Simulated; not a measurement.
# TiS2 (P-3m1): zone-centre modes under pressure, part 3 of 3

Wanted: Grüneisen parameters and pressure coefficients of the modes of TiS2 (P-3m1).

DFT PBE+D3(BJ), scalar-relativistic, plane waves, PAW; PAW set soft_1.

So far, highest optical mode at the zone centre (no LO-TO term) (cm⁻¹): step 4 (zone-centre response at rest) 380; step 6 (volume ratio 1.06) 364.

The database entry behind the starting cell is an old determination (1949), so it need not match the best structure at ambient conditions.

## Step 8: Modes of this member: 0.9 times the volume at rest

The zone-centre modes follow for 0.9 times the volume at rest.

Contents of input.yaml:

```yaml
crystal:
  lattice:
    - [3.2739968205, 0.0, 0.0]
    - [-1.6369984103, 2.8353644185, 0.0]
    - [0.0, 0.0, 5.2371519166]
  atoms:
    - { symbol: S, position: [0.3333333333, 0.6666666667, 0.2752134604] }
    - { symbol: S, position: [0.6666666667, 0.3333333333, 0.7247865396] }
    - { symbol: Ti, position: [0.0, 0.0, 0.0] }
kpoints:
  mp_grid: { grid: [15, 15, 8] }
hamiltonian:
  xc: pbe
  dispersion: d3bj
  pseudopotentials: { kind: paw, paw: { folder: soft_1 } }
scf:
  occupations: { method: methfessel_paxton, width: 0.2 }
output:
  eigenvalues: true
phonons:
  method: dfpt
```

On the command line:

```
dft run input.yaml --threads 4 --pin off --max-ram 10240MiB --backend cpu --events-out ev --progress --plain --runs-dir out
```

Numbers of over 12 decimals in the logs are rounded to 6 here.

Log:

```text
[...]
Crystal: 3 atoms, lattice volume = 48.616 Å³
Basis set: ecut = 420 eV, 965 PW (Γ), exchange–correlation on 48×48×72 points (8 copies of the dense FFT grid, shifted against one another)
Bands: 16, of which v1, the nominal top of the filled ones, is band 12 counted from 1 (11 counted from 0)
Symmetry: 12 space group operations
k-points: 488 of 1800 (irreducible under 2 space group operations, time reversal used)
[...]
k-point 2: bands = [... 8 lower, 7.5217, 9.1194, 10.3292, 10.3292, 10.8877, 10.8877, 11.8610, 14.0601]
  k-point 487: bands = [... 8 lower, 6.4822, 7.0052, 7.4949, 8.3252, 11.3755, 12.1123, 12.4703, 13.5265]
[...]
ASR residual: 6.513e-6 → 0.000e0 eV/Å²; symmetrization residual: 5.888e-6 eV/Å²
[...]
ASR residual per site (eV/Å²): 6.06e-6 6.06e-6 6.51e-6
  Γ frequencies (cm⁻¹): 0.00 0.00 0.00 214.79 214.79 256.15 256.15 371.82 420.52
[...]
[key lines of the parts left out:]
SCF converged after 12 iterations
Free energy (F): -4308.748739 eV
Fermi energy:    10.234116 eV
```

The job ended after 54 s (4 threads of Intel Xeon at 2.70GHz, shared host; peak memory 1.4 GiB).

This step gave:

- sum-rule residual before enforcement: 6.51e-6 eV/Å²
- highest optical mode at the zone centre (no LO-TO term): 420.5 cm⁻¹
- lowest optical zone-centre mode: 214.8 cm⁻¹

Patterns of degenerate modes are one choice out of their space. The modes at Γ (shares of kinetic energy by element, %):

| mode | frequency (cm⁻¹) | symmetry | S % | Ti % |
| --- | --- | --- | --- | --- |
| 1 | 0.0 | acoustic | 57 | 43 |
| 2 | 0.0 | acoustic | 57 | 43 |
| 3 | 0.0 | acoustic | 57 | 43 |
| 4 | 214.8 | Eu | 43 | 57 |
| 5 | 214.8 | Eu | 43 | 57 |
| 6 | 256.1 | Eg | 100 | 0 |
| 7 | 256.1 | Eg | 100 | 0 |
| 8 | 371.8 | A1g | 100 | 0 |
| 9 | 420.5 | A2u | 43 | 57 |

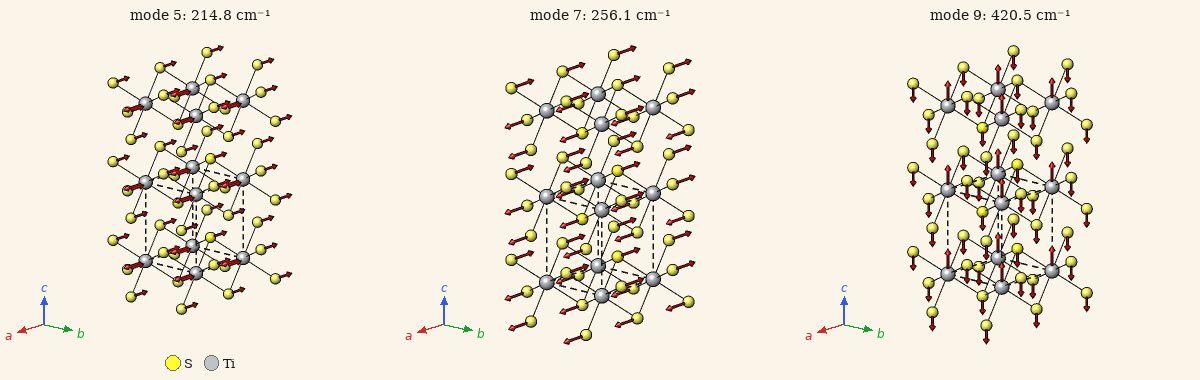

Displacement patterns of modes 5, 7 and 9 at Γ; arrows are exaggerated. 1×1×2 cells are drawn. Some periodic images of atoms are drawn too.

The lowest optical mode is real, 215 cm⁻¹, and the highest lies at 420.5 cm⁻¹.

For the highest optical mode at the zone centre (no LO-TO term), step 4 gave 380 cm⁻¹; this run, with volume ratio 0.9, gives 421 cm⁻¹ (+11 %).

## Step 9: The series together

The members are set side by side, also those not shown above.

Each row is one cell with its response, relaxed at fixed volume as far as symmetry leaves anything free; energies are extrapolated to zero smearing, and E0 is that at rest; shape and atoms are relaxed in each cell where symmetry leaves them free; all runs use 15×15×8 k points and Methfessel-Paxton smearing of 0.2 eV. State of the crystal along the series:

| volume ratio | V (Å³/atom) | pressure (GPa) | E - E0 (meV/atom) | first cell vector (Å) | third cell vector (Å) |
| --- | --- | --- | --- | --- | --- |
| 0.9 | 16.2 | 6.381 | 31.34 | 3.274 | 5.237 |
| 0.92 | 16.57 | 4.692 | 18.89 | 3.295 | 5.287 |
| 0.94 | 16.93 | 3.226 | 9.983 | 3.314 | 5.339 |
| 0.96 | 17.29 | 1.964 | 4.15 | 3.331 | 5.396 |
| 0.98 | 17.65 | 0.8904 | 0.9636 | 3.347 | 5.457 |
| 0.99 | 17.83 | 0.4203 | 0.2296 | 3.354 | 5.489 |
| 1 | 18.01 | 0.001986 | 0 | 3.361 | 5.523 |
| 1.02 | 18.37 | -0.7047 | 0.8318 | 3.372 | 5.596 |
| 1.04 | 18.73 | -1.245 | 3.043 | 3.381 | 5.674 |
| 1.06 | 19.09 | -1.662 | 6.294 | 3.389 | 5.758 |

Each mode is tracked from rest by its pattern, and modes that stay within 0.3 cm⁻¹ of each other stand once; shape and atoms are relaxed in each cell where symmetry leaves them free; all runs use 15×15×8 k points and Methfessel-Paxton smearing of 0.2 eV. Optical modes along the series:

| V (Å³/atom) | mode 4 Eu (cm⁻¹) | mode 6 Eg (cm⁻¹) | mode 8 A1g (cm⁻¹) | mode 9 A2u (cm⁻¹) |
| --- | --- | --- | --- | --- |
| 16.2 | 214.8 | 256.1 | 371.8 | 420.5 |
| 16.57 | 205 | 253.2 | 364.7 | 411 |
| 16.93 | 195.5 | 250.4 | 358.2 | 402.2 |
| 17.29 | 186.2 | 247.8 | 352.3 | 394.3 |
| 17.65 | 177 | 245.3 | 346.9 | 387.1 |
| 17.83 | 172.4 | 244.1 | 344.3 | 383.7 |
| 18.01 | 168 | 243.1 | 341.9 | 380.4 |
| 18.37 | 159.5 | 241.1 | 337.4 | 374.1 |
| 18.73 | 152.2 | 239.6 | 333.6 | 368.6 |
| 19.09 | 146.2 | 238.3 | 330.6 | 364.4 |

From cubic fits (parabolas where under five rows exist) of ln ω and P against ln V through the rows within about 4 % of rest: γ = −d ln ω / d ln V and dω/dP = γ ω / B. Slopes at rest:

| mode | fitted frequency at rest (cm⁻¹) | Grüneisen parameter γ | dω/dP (cm⁻¹/GPa) |
| --- | --- | --- | --- |
| mode 4 Eu | 168 | 2.62 | 11.09 |
| mode 6 Eg | 243 | 0.43 | 2.61 |
| mode 8 A1g | 341.9 | 0.7 | 6.05 |
| mode 9 A2u | 380.4 | 0.86 | 8.18 |

## Step 10: Summary of results

| Quantity | Value |
| --- | --- |
| members | 10 |
| highest optical mode at the zone centre (no LO-TO term), at rest | 380.4 cm⁻¹ |
| bulk modulus at rest | 39.8 GPa |
| mode 4 Eu, γ | 2.62 |
| mode 6 Eg, γ | 0.43 |
| mode 8 A1g, γ | 0.70 |
| mode 9 A2u, γ | 0.86 |

In words: The series spans -1.7 to 6.4 GPa, and the slope at rest gives a bulk modulus of 40 GPa. Among the modes in the table of slopes γ runs from 0.43 (mode 6 Eg) to 2.62 (mode 4 Eu). One k mesh and one cutoff serve the ground states and modes of all volumes. These are harmonic frequencies at zero temperature: anharmonic shifts, linewidths and thermal expansion are left out. With no gap, or one that is small against the smearing, the frequencies hang on the k mesh and the smearing, most of all near Kohn anomalies. A semilocal functional can close a gap that the real compound would have, so the metallic treatment may be an artefact of the level. In the phonons the program holds the C6 weights of the dispersion term fixed, leaving out their change with coordination. Only the zone centre was solved, so an instability at another wavevector cannot show here.

[Logs are printed without paths, hosts, clocks, repeated set-up lines and the standing remarks that a program may print on its own settings, such as how far it seeks lower states.]

[Hosts, paths, dates, database ids (printed as entryN), source tags and the programs' standing remarks are cut or masked in the printed files.]
